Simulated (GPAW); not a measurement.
# A resonance of the Mg K edge of MgSe (F-43m) against bond length

The cell was scaled uniformly, with the atoms at fixed fractional places, and the Mg K spectrum of atom 2 (4 Se at 2.57 Å (tetrahedral, site symmetry -43m) at V × 1) was computed each time (GPAW, LDA, full core hole (charged cell), 8-atom cell with 5.9 Å between holes, 4×4×4 k points, dipole transitions, Gaussian full width 0.9 eV up to 4 eV, rising linearly to 3.5 eV at 25 eV). One of the maxima over 12 eV that can be followed through the series is drawn at random; its energy counts from each run's own zero, the lowest empty level, and is refined by a parabola through three grid points.

| volume | nearest distance R (Å) | maximum (eV) |
| --- | --- | --- |
| V × 0.91 | 2.492 | ? |
| V × 0.97 | 2.545 | 16.57 |
| V × 1 | 2.571 | 16.41 |
| V × 1.03 | 2.597 | 16.26 |

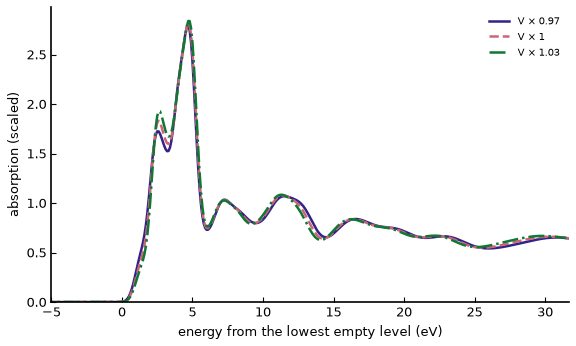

The spectra of the runs whose value is given.

A scattering resonance should follow E = a + b/R². Fit this to the given rows and predict the maximum at V × 0.91.

With x = 1/R²: 0.15439, 0.15128 and 0.14827 Å⁻², mean 0.15131; the mean of E is 16.413 eV. Σ(x − x̄)(E − Ē) = 0.0009488 and Σ(x − x̄)² = 1.873e-05, so b = 50.7 eV Å² and a = 16.413 − 50.7 × 0.15131 = 8.75 eV. The line passes the given rows within 0.00 eV. At R = 2.492 Å, x = 0.16103 and E = 16.91 eV. The run gives 16.93 eV: the extrapolation misses by -0.02 eV, against a total move of 0.67 eV over the series. The offset a shouldn't be read as the rule's energy origin: the zero itself moves with volume. Over so small a range of R any smooth trend fits this form. The holes are only 5.9 Å apart, so the shape is probably not converged with cell size; no larger cell was run here. The mesh is coarse (0.26 Å⁻¹ between points), so small maxima may be mesh ripples.

Wall times in the study that this comes from, which may hold more runs than are used here (GPAW, LDA, MgSe, cutoff 430 eV), all on 2 MPI ranks of Arm Neoverse V1, shared host:

| run | atoms | k-mesh | spectrum's k-mesh | empty bands | core hole | wall time |
| --- | --- | --- | --- | --- | --- | --- |
| SCF | 2 | 7×7×7 | – | – | – | 6.5 s |
| core-level spectrum | 8 | 3×3×3 | 4×4×4 | 127 | FCH | 1.7 min |
| core-level spectrum | 8 | 3×3×3 | 4×4×4 | 116 | FCH | 84 s |
| core-level spectrum | 8 | 3×3×3 | 4×4×4 | 124 | FCH | 1.7 min |
| core-level spectrum | 8 | 3×3×3 | 4×4×4 | 131 | FCH | 1.8 min |

[Hosts, paths, dates, database ids (printed as entryN), source tags and the programs' standing remarks are cut or masked in the printed files.]

[Lists of maxima count a maximum above −3 eV only where it reaches 4 % of the highest in the window and stands out from its surroundings by 2 % of it (1.5 % where it reaches 55 %); shoulders and weaker maxima are passed over, and of the rest the first, up to two pre-edge ones and the few strongest are named.]
